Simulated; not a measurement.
Read the following structure.

```
Mg O
1.0
     4.19400    0.00000    0.00000
     0.00000    4.19400    0.00000
     0.00000    0.00000    4.19400
Mg O
4 4
Direct
  0.00000 0.00000 0.00000
  0.00000 0.50000 0.50000
  0.50000 0.00000 0.50000
  0.50000 0.50000 0.00000
  0.50000 0.00000 0.00000
  0.50000 0.50000 0.50000
  0.00000 0.00000 0.50000
  0.00000 0.50000 0.00000
```

Q: Interpret the file: composition, symmetry and coordination.

A: The solid is MgO. The symmetry is that of Fm-3m (No. 225), on a face-centred cubic lattice. Its structure type: rock salt (NaCl type). Cell content 4 Mg, 4 O; Z = 4. Around each Mg lie six O in an octahedral arrangement at 2.10 Å. O sits among six Mg in an octahedral arrangement at 2.10 Å. The bonds build a three-dimensional framework.

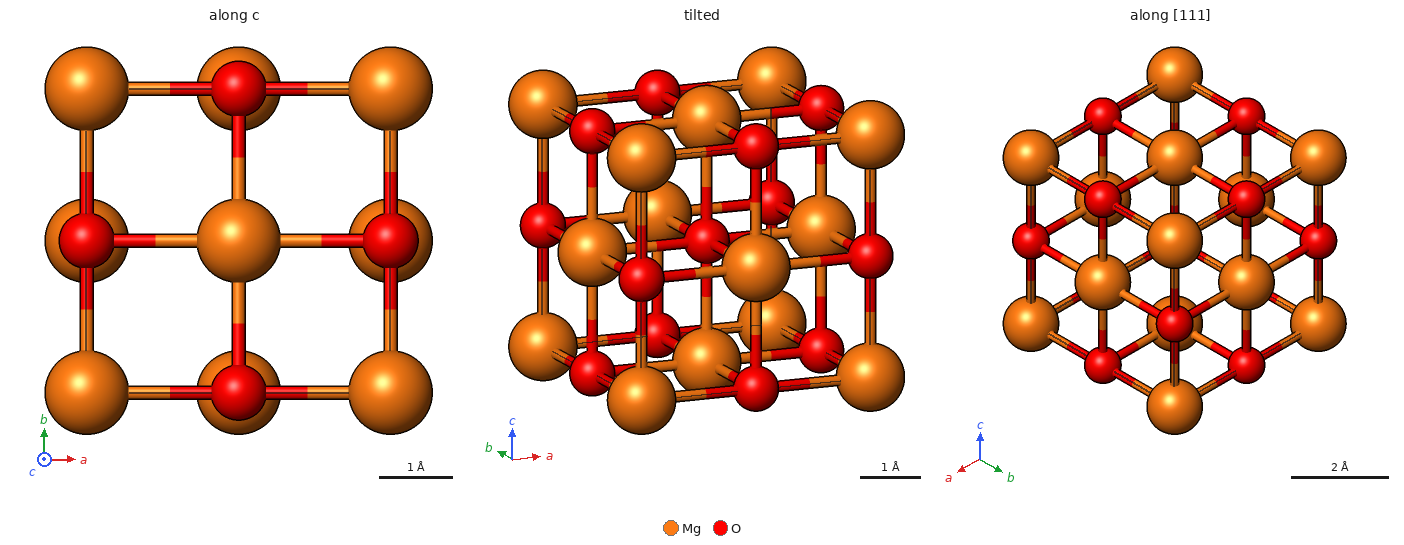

Shown here is a ball-and-stick view of the crystal, taken along the c axis, slightly off an axis and along [111]. Thin lines show the conventional unit cell, with boundary atoms drawn in all their periodic places.

It goes back to a structure listed in the Materials Project. Earlier steps of the study may have refined or changed the cell and positions. An electronic-structure calculation with the program was run on it.

At this level of theory the cell isn't at rest (compressed, at 7 GPa), so its distances can differ from those at equilibrium, the more so the softer the solid.

Cost: the PBE single point behind this (2 atoms in its input) took 0.28 s of wall time on 8 threads of Arm Neoverse V1, with a peak memory of 0.26 GiB. Command: `dft run input.yaml --threads 8 --pin off --max-ram 14336MiB --backend cpu --events-out ev --progress --plain --runs-dir out`. The host was shared with other jobs. The program was a development build.
